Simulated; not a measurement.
# Which axis? Three views of HfTe₂

HfTe₂, trigonal, space group P3̄m1 (No. 164); a = 3.905 Å and c = 6.620 Å. The picture shows the structure after relaxing cell and atoms with PBE with D4 dispersion.

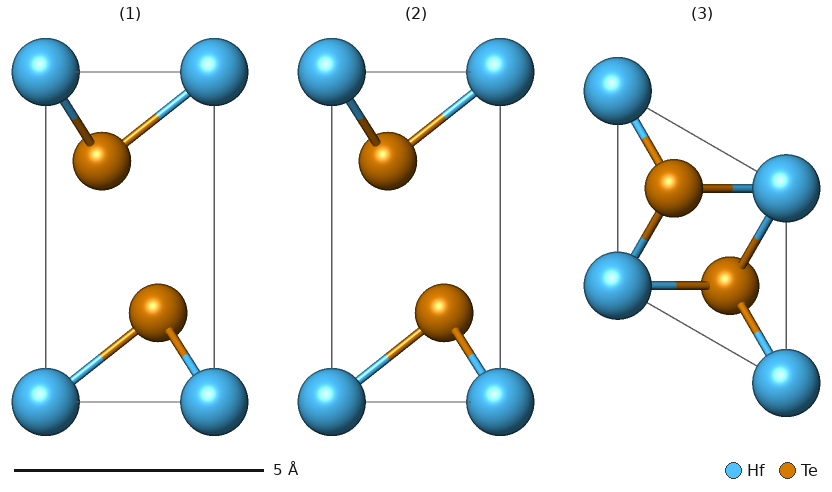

## Exercises

1. Which panel looks down c?

## Answers

1. Panel (3). Down c the outline of a hexagonal cell is a rhombus with angles of 60° and 120°, 3.90 Å on a side. The other two show rectangles of 3.38 by 6.62 Å, since a and b make an angle of 120° and so one of them is seen foreshortened.

Atoms that lie behind one another merge in such a view: the 10 balls drawn show at 6 places down a, 6 places down b and 6 places down c.

The run (cell relaxation, PBE+D4, HfTe2, 3 atoms, k-mesh 12×12×6, cutoff 420 eV) took 26 s on 4 threads of Arm Neoverse V2, shared host.
